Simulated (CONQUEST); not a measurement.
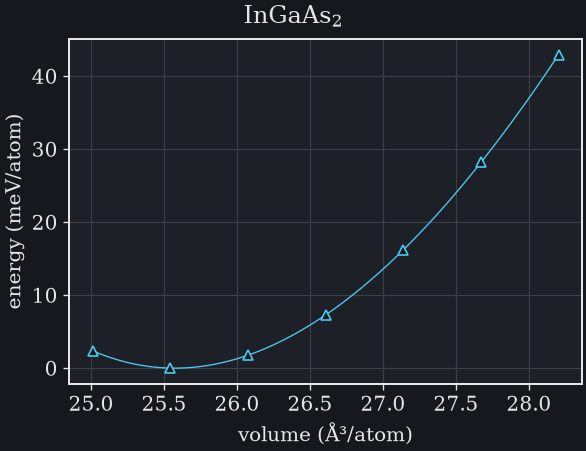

The picture above shows the energy against volume for InGaAs₂, space group P-4m2 (No. 115).

Starting cell:
```cif
data_structure
_symmetry_space_group_name_H-M 'P 1'
_symmetry_Int_Tables_number 1
_cell_length_a 4.2250
_cell_length_b 4.2250
_cell_length_c 5.9621
_cell_angle_alpha 90.000
_cell_angle_beta 90.000
_cell_angle_gamma 90.000
_cell_volume 106.43
loop_
_atom_site_label
_atom_site_type_symbol
_atom_site_fract_x
_atom_site_fract_y
_atom_site_fract_z
_atom_site_occupancy
In1 In 0.00000 0.00000 0.50000 1
As1 As 0.50000 0.00000 0.76848 1
As2 As 0.00000 0.50000 0.23153 1
Ga1 Ga 0.50000 0.50000 0.00000 1
```

Computed with CONQUEST 1.3: DFT in numerical atomic orbitals with pseudopotentials, no spin polarisation; energies at scaled volumes of the given cell, shape and fractions fixed, counted from the fit's minimum, third-order Birch-Murnaghan fit. Level: PBEsol.

- k mesh: 6×6×5
- occupations: Fermi–Dirac
- smearing width: 0.05 eV
- potentials: PseudoDojo NC PBEsol
- program settings: basis DZP, grid points 40,40,60

From this curve and the settings, what does the calculation give for the pressure at the same points?

The pressure falls from 1.54 GPa at volume 25.01 Å³/atom to −4.74 GPa at 28.20 Å³/atom, and changes sign near 25.55 Å³/atom.

```tsv
volume (Å³/atom)	pressure (GPa)
25.01	1.54
25.54	0.01
26.07	-1.12
26.61	-2.19
27.14	-3.18
27.67	-4.08
28.20	-4.74
```

Keep in mind: shape and atomic fractions are frozen while scaling, which makes layered, chain and framework solids too stiff.

The PBEsol equation of state behind this took 6.8 min of wall time on one thread of AMD EPYC 9R45 (Zen 5). The host was shared with other jobs.
